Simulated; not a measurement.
# Self-trapping of an added hole in NiSO4 (Cmcm)

Question: is an added hole in NiSO4 (Cmcm) a free carrier or a small polaron? The trial puts it on one O atom. The model is a cell of 48 host atoms; several levels of theory are compared, with their cost.

Program: an electronic-structure code. Level of theory: plane-wave PAW DFT, PBEsol+U; relaxation of all atoms of a supercell at fixed charge in a uniform background; PAW set soft_1. Results are calculated unless marked as measured.

### 1. The starting structure

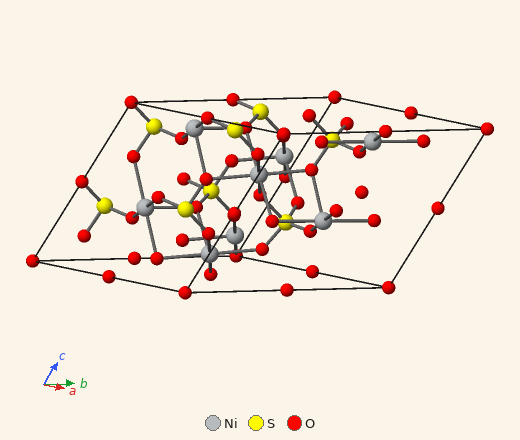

Start, viewed from a free direction; nickel light grey, sulfur yellow, oxygen red. Bonds to atoms that aren't drawn are left out. Some periodic images of atoms are drawn too.

The cell holds 48 atoms: 8 Ni, 8 S and 32 O. Its edges and angles: a = 10.093 Å, b = 8.158 Å, c = 9.408 Å, α = 69.7°, β = 49.3°, γ = 61.0°. It derives from NiSO4 (space group Cmcm). Nearest the centre at fractional (0.402, 0.653, 0.347): O45 at 0.00 Å, S13 at 1.66 Å, Ni4 at 2.00 Å, O29 at 2.42 Å, O19 at 2.42 Å, O35 at 2.47 Å, O39 at 2.67 Å, O38 at 2.67 Å. The cell carries charge +1.

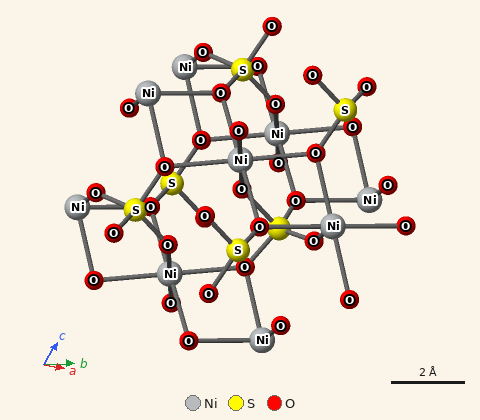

The atoms within 5 Å of the centre.

The host's dielectric constants go in as inputs: (3.57, 3.52, 3.46) for the electrons alone, (9.04, 6.09, 6.06) with the ions, from a response run on this crystal (DFPT, PBEsol+U) at that run's own cell.

The cell's shortest repeat is 8.2 Å.

The centre named in tables marks the trial (one O atom), and distances without another origin count from it. The distances above are those of the displaced start. The host is magnetic; its moments were started antiferromagnetic in the unit cell, high spin, and no other order was tried. Moments below are changes from the cell without the carrier.

### 2. Relaxation with the hole, PBEsol+U (5 eV)

The host needs a Hubbard term on its metal atoms. It doesn't act on O, so self-interaction there is left as in the semilocal functional. U acts on Ni d 5.0 eV, through orthogonalised atomic orbitals. A carrier doesn't trap itself from the perfect lattice, where equivalent sites compete, so the atoms around the trial site start displaced and the site's starting moment is changed by the carrier's spin. The total moment is locked to the host's, changed by one carrier.

File qp1_M1_trap.U5relax/input.yaml:

```yaml
crystal:
  lattice:
    - [0.0, 7.86845165, 6.32186744]
    - [5.15690987, 1.2e-07, 6.32186729]
    - [5.15690987, 7.86845153, 1.6e-07]
  atoms:
    - { symbol: Ni, position: [0.0, 0.0, 0.0], spin: 2.0 }
    - { symbol: Ni, position: [0.0, 0.0, 0.5], spin: 2.0 }
    - { symbol: Ni, position: [0.5, 0.5, 0.0], spin: 2.0 }
    - { symbol: Ni, position: [0.5, 0.5, 0.5], spin: 2.0 }
    - { symbol: Ni, position: [0.25, 0.25, 0.25], spin: -2.0 }
    - { symbol: Ni, position: [0.25, 0.25, 0.75], spin: -2.0 }
    - { symbol: Ni, position: [0.75, 0.75, 0.25], spin: -2.0 }
    - { symbol: Ni, position: [0.75, 0.75, 0.75], spin: -2.0 }
    - { symbol: S, position: [0.050324, 0.699676, 0.300324] }
    - { symbol: S, position: [0.050324, 0.699676, 0.800324] }
    - { symbol: S, position: [0.550324, 0.199676, 0.300324] }
    - { symbol: S, position: [0.550324, 0.199676, 0.800324] }
    - { symbol: S, position: [0.4561, 0.820474, 0.179526] }
    - { symbol: S, position: [0.449676, 0.800324, 0.699676] }
    - { symbol: S, position: [0.949676, 0.300324, 0.199676] }
    - { symbol: S, position: [0.949676, 0.300324, 0.699676] }
    - { symbol: O, position: [0.011115, 0.238885, 0.023962] }
    - { symbol: O, position: [0.011115, 0.238885, 0.523962] }
    - { symbol: O, position: [0.511115, 0.738885, 0.023962] }
    - { symbol: O, position: [0.511115, 0.738885, 0.523962] }
    - { symbol: O, position: [0.488885, 0.261115, 0.476038] }
    - { symbol: O, position: [0.488885, 0.261115, 0.976038] }
    - { symbol: O, position: [0.988885, 0.761115, 0.476038] }
    - { symbol: O, position: [0.988885, 0.761115, 0.976038] }
    - { symbol: O, position: [0.226038, 0.523962, 0.238885] }
    - { symbol: O, position: [0.226038, 0.523962, 0.738885] }
    - { symbol: O, position: [0.726038, 0.023962, 0.238885] }
    - { symbol: O, position: [0.726038, 0.023962, 0.738885] }
    - { symbol: O, position: [0.273962, 0.976038, 0.261115] }
    - { symbol: O, position: [0.273962, 0.976038, 0.761115] }
    - { symbol: O, position: [0.773962, 0.476038, 0.261115] }
    - { symbol: O, position: [0.773962, 0.476038, 0.761115] }
    - { symbol: O, position: [0.097219, 0.348071, 0.151929] }
    - { symbol: O, position: [0.097219, 0.348071, 0.651929] }
    - { symbol: O, position: [0.597219, 0.848071, 0.151929] }
    - { symbol: O, position: [0.597219, 0.848071, 0.651929] }
    - { symbol: O, position: [0.098071, 0.847219, 0.152781] }
    - { symbol: O, position: [0.098071, 0.847219, 0.652781] }
    - { symbol: O, position: [0.598071, 0.347219, 0.152781] }
    - { symbol: O, position: [0.598071, 0.347219, 0.652781] }
    - { symbol: O, position: [0.402781, 0.151929, 0.348071] }
    - { symbol: O, position: [0.402781, 0.151929, 0.848071] }
    - { symbol: O, position: [0.902781, 0.651929, 0.348071] }
    - { symbol: O, position: [0.902781, 0.651929, 0.848071] }
    - { symbol: O, position: [0.401929, 0.652781, 0.347219], spin: 1.0 }
    - { symbol: O, position: [0.401929, 0.652781, 0.847219] }
    - { symbol: O, position: [0.901929, 0.152781, 0.347219] }
    - { symbol: O, position: [0.901929, 0.152781, 0.847219] }
  host:
    repeats: [1, 1, 1]
    atoms:
      - { symbol: Ni, position: [0.0, 0.0, 0.0], spin: 2.0 }
      - { symbol: Ni, position: [0.0, 0.0, 0.5], spin: 2.0 }
      # ... 46 more atoms of the perfect host
total_charge: 1
basis:
  ecutwfc: 420
  xc_grid: 2
hamiltonian:
  xc: pbesol
  hubbard:
    sites: [{ species: Ni, l: d, u_eff: 5.0 }]
    projectors: ortho-atomic
  pseudopotentials: { kind: paw, paw: { folder: soft_1 }, xc_functional: pbe }
kpoints:
  mp_grid: { grid: [1, 1, 1] }
magnetization:
  spin_polarized: true
  initial_magnetization: 1
  spin_locking: { lock_magnetization: hard }
scf:
  occupations: { method: fixed }
  max_iter: 100
output:
  forces: true
  charged_corrections:
    epsilon: [3.57, 3.52, 3.46]
    static_epsilon: [9.04, 6.09, 6.06]
    defect_position: [0.401929, 0.652782, 0.347218]
relax:
  f_tol: 0.025
  max_steps: 60
  random_displacement: { amplitude: 0.02, seed: 9585 }
checkpoint:
  write: "../qp1_M1_trap.U5relax.run"
  compress: false
  write_wavefunctions: true
  write_every: 100000
```

Started as:

```
$ dft run input.yaml --threads 4 --pin off --max-ram 9420MiB --backend cpu --events-out ev --progress --plain --runs-dir out
```

Numbers of over 12 decimals in the logs are rounded to 6 here.

Output:

```text
[... repeated set-up lines and file paths are left out, and long positions are rounded to six places ...]
Engine: dft, aarch64-unknown-linux-gnu
Pseudopotentials: kind: paw
Pseudopotential: Ni, paw, valence charge 18, recommended cutoff 420 eV (normal), soft_1/Ni.paw
Pseudopotential: S, paw, valence charge 6, recommended cutoff 420 eV (normal), soft_1/S.paw
Pseudopotential: O, paw, valence charge 6, recommended cutoff 420 eV (normal), soft_1/O.paw
Functional definition: PBEsol
  exchange = pbesol_x
  correlation = pbesol_c
Crystal: 48 atoms, lattice volume = 513.043 Å³
Basis set: ecut = 420 eV, 10043 PW (Γ), exchange–correlation on 144×120×128 points (8 copies of the dense FFT grid, shifted against one another)
Bands: 240, of which v1, the nominal top of the filled ones, is band 192 counted from 1 (191 counted from 0)
Symmetry: 1 space group operations
k-points: 1
Non-local potential: Ni, projectors of the file, l = 0: 3, l = 1: 2, l = 2: 3, l = 3: 1
Non-local potential: S, projectors of the file, l = 0: 2, l = 1: 2, l = 2: 1
Non-local potential: O, projectors of the file, l = 0: 2, l = 1: 2, l = 2: 1
PAW form: soft (Blöchl's): semilocal exchange-correlation on the pseudo side does not see the compensation charge
PAW frozen core: Ni, regenerated for the run's functional, and the local potential with it (the file was generated under x = pbe(κ = 0.804, μ = 0.219515), c = pbe(β = 0.066725))
PAW frozen core: S, regenerated for the run's functional, and the local potential with it (the file was generated under x = pbe(κ = 0.804, μ = 0.219515), c = pbe(β = 0.066725))
PAW frozen core: O, regenerated for the run's functional, and the local potential with it (the file was generated under x = pbe(κ = 0.804, μ = 0.219515), c = pbe(β = 0.066725))
PAW one-centre angular grid: Ni, 590 points (default); XC on 64 Gauss nodes
PAW one-centre angular grid: S, 110 points (default); XC on 64 Gauss nodes
PAW one-centre angular grid: O, 110 points (default); XC on 64 Gauss nodes
Initial density: superposition of atomic densities (chi_scale 0.1, normalization cell, long waves kept (reshape's long-wave potential 0.14 eV rms))
Starting moments: Σ|m| = 17 μB on 9 of 48 sites
Initial wavefunctions: pseudopotential atomic-orbital guess
Functional: x = pbesol(κ = 0.804, μ = 0.123457), c = pbesol(β = 0.046)
SCF iter   1: F=—  HF=-71567.330841 eV  |F-HF|=—  |Δ(HF+E_count)|=         —  Δρ=2.32e-1 (↑2.32e-1 ↓2.30e-1)  dr2=7.61e2  dr2_m=6.46e1  M=1.000 μB ∫|m|=2.544 μB  β_m=0.30  ethr=3.10e-3  ⟨swp⟩=5.0  Hψ=1818  notcnv=0  defer=86
preconditioner: auto → Resta (q_TF=auto, 2.599 Å⁻¹)  ε∞=4.2  [insulator: Δε(μ)=0.009 eV  Ē_g=16.379 eV  n_scr=158 (ndim 8)  ℏωp=29.3 eV  f_vac=0.048  ε∞_Penn≈4.2]
spin=Collinear: Resta preconditioning applied to the charge; magnetization (m = ρ↑ − ρ↓) channel mixes plain (no charge-response kernel on spin).
SCF iter   2: F=—  HF=-71439.441329 eV  |F-HF|=—  |Δ(HF+E_count)|=    1.28e2  Δρ=7.79e-2 (↑6.50e-2 ↓7.79e-2)  dr2=5.77e1  dr2_m=3.87e0  M=1.000 μB ∫|m|=14.353 μB  β_m=0.28  ethr=3.10e-3  ⟨swp⟩=4.5  Hψ=1226  notcnv=0  defer=80
SCF iter   3: F=—  HF=-71430.892230 eV  |F-HF|=—  |Δ(HF+E_count)|=    8.55e0  Δρ=4.09e-2 (↑3.76e-2 ↓4.09e-2)  dr2=2.40e1  dr2_m=1.44e0  M=1.000 μB ∫|m|=13.419 μB  β_m=0.53  ethr=3.10e-3  ⟨swp⟩=3.0  Hψ=928  notcnv=0  defer=81
SCF iter   4: F=—  HF=-71440.695481 eV  |F-HF|=—  |Δ(HF+E_count)|=    9.80e0  Δρ=7.41e-2 (↑7.41e-2 ↓7.28e-2)  dr2=8.82e1  dr2_m=2.92e0  M=1.000 μB ∫|m|=13.450 μB  β_m=0.41  ethr=3.10e-3  ⟨swp⟩=4.0  Hψ=1020  notcnv=0  defer=92  recentre
SCF iter   5: F=—  HF=-71437.115184 eV  |F-HF|=—  |Δ(HF+E_count)|=    3.58e0  Δρ=3.51e-2 (↑3.31e-2 ↓3.51e-2)  dr2=8.63e0  dr2_m=2.72e0  M=1.000 μB ∫|m|=15.888 μB  β_m=0.45  ethr=3.10e-3  ⟨swp⟩=3.0  Hψ=975  notcnv=0  defer=84
SCF iter   6: F=—  HF=-71437.757670 eV  |F-HF|=—  |Δ(HF+E_count)|=   6.42e-1  Δρ=2.57e-2 (↑2.32e-2 ↓2.57e-2)  dr2=5.09e0  dr2_m=1.30e0  M=1.000 μB ∫|m|=15.436 μB  β_m=0.52  ethr=2.25e-3  ⟨swp⟩=2.5  Hψ=787  notcnv=0  defer=83
SCF iter   7: F=—  HF=-71438.828030 eV  |F-HF|=—  |Δ(HF+E_count)|=    1.07e0  Δρ=2.12e-2 (↑1.61e-2 ↓2.12e-2)  dr2=2.89e0  dr2_m=8.78e-1  M=1.000 μB ∫|m|=16.154 μB  β_m=0.51  ethr=1.33e-3  ⟨swp⟩=2.5  Hψ=673  notcnv=0  defer=85
SCF iter   8: F=—  HF=-71438.780902 eV  |F-HF|=—  |Δ(HF+E_count)|=   4.71e-2  Δρ=8.46e-3 (↑7.36e-3 ↓8.46e-3)  dr2=7.43e-1  dr2_m=1.31e-1  M=1.000 μB ∫|m|=15.856 μB  β_m=0.50  ethr=7.55e-4  ⟨swp⟩=2.0  Hψ=883  notcnv=0  defer=83
SCF iter   9: F=—  HF=-71438.721659 eV  |F-HF|=—  |Δ(HF+E_count)|=   5.92e-2  Δρ=6.89e-3 (↑3.64e-3 ↓6.89e-3)  dr2=2.65e-1  dr2_m=9.28e-2  M=1.000 μB ∫|m|=16.086 μB  β_m=0.60  ethr=1.94e-4  ⟨swp⟩=2.5  Hψ=671  notcnv=0  defer=92
SCF iter  10: F=—  HF=-71438.715276 eV  |F-HF|=—  |Δ(HF+E_count)|=   6.38e-3  Δρ=2.50e-3 (↑1.29e-3 ↓2.50e-3)  dr2=2.82e-2  dr2_m=1.15e-2  M=1.000 μB ∫|m|=16.028 μB  β_m=0.71  ethr=6.93e-5  ⟨swp⟩=2.5  Hψ=612  notcnv=0  defer=93
SCF iter  11: F=—  HF=-71438.718658 eV  |F-HF|=—  |Δ(HF+E_count)|=   3.38e-3  Δρ=1.03e-3 (↑8.76e-4 ↓1.03e-3)  dr2=1.03e-2  dr2_m=1.14e-3  M=1.000 μB ∫|m|=16.031 μB  β_m=0.63  ethr=7.35e-6  ⟨swp⟩=3.0  Hψ=1056  notcnv=0  defer=93
SCF iter  12: F=—  HF=-71438.718465 eV  |F-HF|=—  |Δ(HF+E_count)|=   1.93e-4  Δρ=6.25e-4 (↑2.11e-4 ↓6.25e-4)  dr2=2.18e-3  dr2_m=4.32e-4  M=1.000 μB ∫|m|=16.021 μB  β_m=0.73  ethr=2.70e-6  ⟨swp⟩=3.0  Hψ=864  notcnv=0  defer=93
SCF iter  13: F=—  HF=-71438.719023 eV  |F-HF|=—  |Δ(HF+E_count)|=   5.59e-4  Δρ=2.67e-4 (↑1.65e-4 ↓2.67e-4)  dr2=3.90e-4  dr2_m=6.56e-5  M=1.000 μB ∫|m|=16.027 μB  β_m=0.85  ethr=5.69e-7  ⟨swp⟩=2.5  Hψ=798  notcnv=0  defer=93
SCF iter  14: F=—  HF=-71438.719755 eV  |F-HF|=—  |Δ(HF+E_count)|=   7.31e-4  Δρ=2.61e-4 (↑1.92e-4 ↓2.61e-4)  dr2=5.04e-4  dr2_m=3.34e-5  M=1.000 μB ∫|m|=16.031 μB  β_m=0.84  ethr=1.02e-7  ⟨swp⟩=3.0  Hψ=891  notcnv=0  defer=93
SCF iter  15: F=—  HF=-71438.720170 eV  |F-HF|=—  |Δ(HF+E_count)|=   4.16e-4  Δρ=1.90e-4 (↑1.71e-4 ↓1.90e-4)  dr2=2.90e-4  dr2_m=2.61e-5  M=1.000 μB ∫|m|=16.033 μB  β_m=0.83  ethr=1.02e-7  ⟨swp⟩=3.0  Hψ=837  notcnv=0  defer=93
SCF iter  16: F=—  HF=-71438.720512 eV  |F-HF|=—  |Δ(HF+E_count)|=   3.42e-4  Δρ=2.81e-4 (↑1.27e-4 ↓2.81e-4)  dr2=6.65e-4  dr2_m=6.74e-5  M=1.000 μB ∫|m|=16.035 μB  β_m=0.81  ethr=7.58e-8  ⟨swp⟩=3.0  Hψ=813  notcnv=0  defer=93
SCF iter  17: F=—  HF=-71438.720728 eV  |F-HF|=—  |Δ(HF+E_count)|=   2.16e-4  Δρ=5.07e-4 (↑1.46e-4 ↓5.07e-4)  dr2=2.06e-3  dr2_m=2.22e-4  M=1.000 μB ∫|m|=16.026 μB  β_m=0.56  ethr=7.58e-8  ⟨swp⟩=3.0  Hψ=943  notcnv=0  defer=93  recentre
[...]
relax step   4: F+E_penalty+E_count = -71440.16647785 eV  Δ(F+E_penalty+E_count) = -1.008e-1 eV  max|allowed force component| = 6.683e-2 eV/Å  Δτ_max = 0.0847 Å  (9 SCF iters, dr2 threshold 2.03e-5 eV, accepted)
relax step   5: F+E_penalty+E_count = -71440.16666481 eV  Δ(F+E_penalty+E_count) = -1.870e-4 eV  max|allowed force component| = 6.607e-2 eV/Å  Δτ_max = 0.0089 Å  (14 SCF iters, accepted)
relax step   6: F+E_penalty+E_count = -71440.16875399 eV  Δ(F+E_penalty+E_count) = -2.089e-3 eV  max|allowed force component| = 3.154e-2 eV/Å  Δτ_max = 0.0078 Å  (12 SCF iters, accepted)
relax step   7: F+E_penalty+E_count = -71440.16892100 eV  Δ(F+E_penalty+E_count) = -1.670e-4 eV  max|allowed force component| = 1.537e-2 eV/Å  Δτ_max = 0.0022 Å  (7 SCF iters, accepted)
SCF iter   1: F=—  HF=-71440.167938 eV  |F-HF|=—  |Δ(HF+E_count)|=         —  Δρ=1.33e-4 (↑1.08e-4 ↓1.33e-4)  dr2=9.25e-5  dr2_m=1.75e-5  M=1.000 μB ∫|m|=15.731 μB  β_m=0.30  ethr=1.90e-7  ⟨swp⟩=4.0  Hψ=973  notcnv=0  defer=80
SCF iter   2: F=—  HF=-71440.168970 eV  |F-HF|=—  |Δ(HF+E_count)|=   1.03e-3  Δρ=8.87e-5 (↑7.58e-5 ↓8.87e-5)  dr2=3.73e-5  dr2_m=8.22e-6  M=1.000 μB ∫|m|=15.731 μB  β_m=0.54  ethr=2.42e-8  ⟨swp⟩=2.0  Hψ=699  notcnv=0  defer=80
SCF iter   3: F=—  HF=-71440.168972 eV  |F-HF|=—  |Δ(HF+E_count)|=   1.57e-6  Δρ=3.53e-5 (↑2.42e-5 ↓3.53e-5)  dr2=1.13e-5  dr2_m=7.71e-7  M=1.000 μB ∫|m|=15.731 μB  β_m=0.51  ethr=9.73e-9  ⟨swp⟩=2.0  Hψ=713  notcnv=0  defer=80
SCF iter   4: F=—  HF=-71440.168971 eV  |F-HF|=—  |Δ(HF+E_count)|=   8.84e-7  Δρ=7.37e-6 (↑6.93e-6 ↓7.37e-6)  dr2=4.83e-7  dr2_m=3.80e-8  M=1.000 μB ∫|m|=15.731 μB  β_m=0.69  ethr=2.94e-9  ⟨swp⟩=2.0  Hψ=667  notcnv=0  defer=80
SCF iter   5: F=—  HF=-71440.168971 eV  |F-HF|=—  |Δ(HF+E_count)|=   3.08e-7  Δρ=5.06e-6 (↑4.43e-6 ↓5.06e-6)  dr2=1.98e-7  dr2_m=2.33e-8  M=1.000 μB ∫|m|=15.731 μB  β_m=0.84  ethr=2.61e-11  ⟨swp⟩=5.0  Hψ=1754  notcnv=0
SCF iter   6: F=—  HF=-71440.168972 eV  |F-HF|=—  |Δ(HF+E_count)|=   3.97e-7  Δρ=3.33e-6 (↑3.11e-6 ↓3.33e-6)  dr2=7.15e-8  dr2_m=1.06e-8  M=1.000 μB ∫|m|=15.731 μB  β_m=0.92  ethr=2.61e-11  ⟨swp⟩=4.5  Hψ=1527  notcnv=0
SCF iter   7: F=-71440.168972 eV  HF=-71440.168972 eV  |F-HF|=1.45e-8  |Δ(HF+E_count)|=   2.03e-7  Δρ=2.83e-6 (↑2.77e-6 ↓2.83e-6)  dr2=6.71e-8  dr2_m=6.67e-9  M=1.000 μB ∫|m|=15.731 μB  ethr=1.87e-11  ⟨swp⟩=4.5  Hψ=1503  notcnv=0
SCF 8 converged in 7 iterations: F = -71440.168972 eV  dr2 = 6.71e-8
relax step   8: F+E_penalty+E_count = -71440.16897180 eV  Δ(F+E_penalty+E_count) = -5.080e-5 eV  max|allowed force component| = 4.677e-3 eV/Å  Δτ_max = 0.0013 Å  (7 SCF iters, accepted)
NSCF: frozen V_eff on 1 k-points
the band table was solved once a step of the walk had ended and its energy, with any forces and stress, was formed, with the checks that follow a solve (1656 applications of the Hamiltonian). They found nothing against the state; [...]
SCF converged after 7 iterations
Stability checked in part: among states of this total moment the steps that led to this state did not find it unstable. No probe was made; neither looks for a lower state of another moment (fixed_total_moment; see scf.lower_state_search)
Magnetization: 1.0000 μB (192.0000 up, 191.0000 down)
Absolute magnetization: 15.7259 μB (∫|ρ↑−ρ↓|, with the PAW one-centre terms)
Spin contamination: 7.7181 ħ² per cell (⟨S²⟩ above its minimum at these occupations)
Per-site moments (μB) at R_I (Å): [(1.703286, 0.828527), (1.703336, 0.828588), (1.703332, 0.828575), [... 45 left out ...]
Free energy (F): -71440.168972 eV
Harris-Foulkes:  -71440.168972 eV  (|F-HF|=1.45e-8)
Internal energy: -71440.168972 eV  (E = F + TS)
E sigma→0 (E₀):  -71440.168972 eV
Fermi energy:    6.123891 (↑ 6.123891, ↓ 5.942547) eV
--- Per-component energies (eV) ---
  E_band       = -4612.348208
  E_kinetic    = 8964.752298
  E_local      = -47068.407930  (includes V_loc(G=0)·N_el)
  E_nonlocal   = 1063.197631
  E_hartree    = 21740.450425
  E_xc         = -3828.224497
  E_vxc        = -4680.638528  (∫ρ·V_xc dr)
  E_hubbard    = 5.719622  (on-site DFT+U / exact-exchange correction)
  E_vhub       = -153.872271  (the Hubbard potential's part of the band-sum identity)
  E_paw        = -22738.409015  (= ΣΔE_a)
  E_vpaw       = -6218.318376  (= ΣTr[D̂ρ^β])
  E_aug_tail   = 0.031565  (compensation charges beyond the density's cutoff)
  E_ewald      = -29582.482193
  E_core_change = 3.203122  (= ΣΔE_core)
  E_smearing   = -0.000000  (= −TS)
  E_closure    = 0.000000  (closes the sum)
  E_deformation_potential = 14.394668  (in the stress; not in F)
  Σ components = -71440.168972   (vs F -71440.168972, Δ=0.00e0)
--- Forces (eV/Å), atoms counted from 1 ---
  atom   1  Ni     0.00028245    -0.00014238     0.00035028
  atom   2  Ni     0.00009668    -0.00000675     0.00011391
  [... 1 atom left out ...]
  atom   4  Ni     0.00091755    -0.00016742    -0.00033352
  [... 8 atoms left out ...]
  atom  13  S      0.00175699     0.00039189     0.00110963
  [... 5 atoms left out ...]
  atom  19  O     -0.00013021    -0.00264084     0.00046031
  atom  20  O      0.00196781     0.00194795     0.00152717
  [... 8 atoms left out ...]
  atom  29  O     -0.00304278    -0.00048252     0.00017122
  [... 1 atom left out ...]
  atom  31  O     -0.00040393    -0.00032771     0.00124398
  [... 3 atoms left out ...]
  atom  35  O      0.00105046     0.00044199    -0.00131046
  [... 2 atoms left out ...]
  atom  38  O      0.00020128     0.00011773     0.00056555
  atom  39  O     -0.00160632    -0.00064650     0.00107283
  [... 5 atoms left out ...]
  atom  45  O     -0.00037284     0.00063404     0.00105482
  [... 3 atoms left out ...]
  max |Σ_I F_I| component: 1.64e-5 eV/Å
--- Charged-cell corrections in eV (Makov–Payne, q = +1.000 e, ε = [9.040, 6.090, 6.060]) ---
  F (periodic)     = -71440.168972  (uncorrected; the corrections below are reported, never added to it)
  E_corr1          = +0.371510  (monopole, q²α_M/2ε̄L, of the cell on which ε is isotropic)
  F Makov-Payne    = -71439.797462  (F + E_corr1; no measured alignment; for a localised charge, not one spread in a band: unchecked)
  no potential alignment in this run, which stands beside a crystal: run the host's input off dft write-host-input, and read the two finished runs by dft place-levels (neither reads a slab, a wire or a sheet, whose cell leaves a vacuum)
--- Band table (eV) ---
  k-point 0 ↑: bands = ["-97.4544", "-97.4541", "-97.4540", "-97.4534", [... 232 left out ...] "16.5798", "16.5803", "16.6453", "16.7209"]
  k-point 0 ↓: bands = ["-97.4705", "-97.4703", "-97.4702", "-97.4702", [... 232 left out ...] "16.6136", "16.6137", "16.6496", "16.7339"]
Occupation matrices written to <dir>
--- The result so far, ahead of a search for a lower minimum behind the relaxation; the run's own can be another ---
--- Relaxed structure (8 steps of the walk, 8 accepted, 0 SCFs on fresh bases) ---
  F+E_penalty+E_count = -71440.16897180 eV   max|allowed force component| = 4.677e-3 eV/Å
  atoms:
    - { symbol: Ni, position: [6.770279777336161e-5, 0.000458, -0.000568] }
    - { symbol: Ni, position: [7.183006660285409e-5, 0.000479, 0.499418] }
    [... 1 atom left out ...]
    - { symbol: Ni, position: [0.500077, 0.500470, 0.499399] }
    [... 8 atoms left out ...]
    - { symbol: S, position: [0.449863, 0.801717, 0.198200] }
    [... 5 atoms left out ...]
    - { symbol: O, position: [0.511434, 0.739992, 0.023032] }
    - { symbol: O, position: [0.511400, 0.740015, 0.523008] }
    [... 8 atoms left out ...]
    - { symbol: O, position: [0.274541, 0.976913, 0.259944] }
    [... 1 atom left out ...]
    - { symbol: O, position: [0.774518, 0.476885, 0.259907] }
    [... 3 atoms left out ...]
    - { symbol: O, position: [0.597742, 0.849722, 0.150145] }
    [... 2 atoms left out ...]
    - { symbol: O, position: [0.098138, 0.847176, 0.652757] }
    - { symbol: O, position: [0.598129, 0.347189, 0.152762] }
    [... 5 atoms left out ...]
    - { symbol: O, position: [0.401944, 0.653806, 0.346137] }
    [... 51 atoms left out ...]
```

It took 92 s on 4 threads of Arm Neoverse V1, shared host; peak memory 1.1 GiB; 6 min of CPU time.

[end of part 1 of 2]

[Logs are printed without paths, hosts, clocks, repeated set-up lines and the standing remarks that a program may print on its own settings, such as how far it seeks lower states.]

[Hosts, paths, dates, database ids (printed as entryN), source tags and the programs' standing remarks are cut or masked in the printed files.]

[For some hosts the program warned that the k-mesh of the response run may be too coarse for force constants and the static dielectric constant; such warnings are not shown here.]
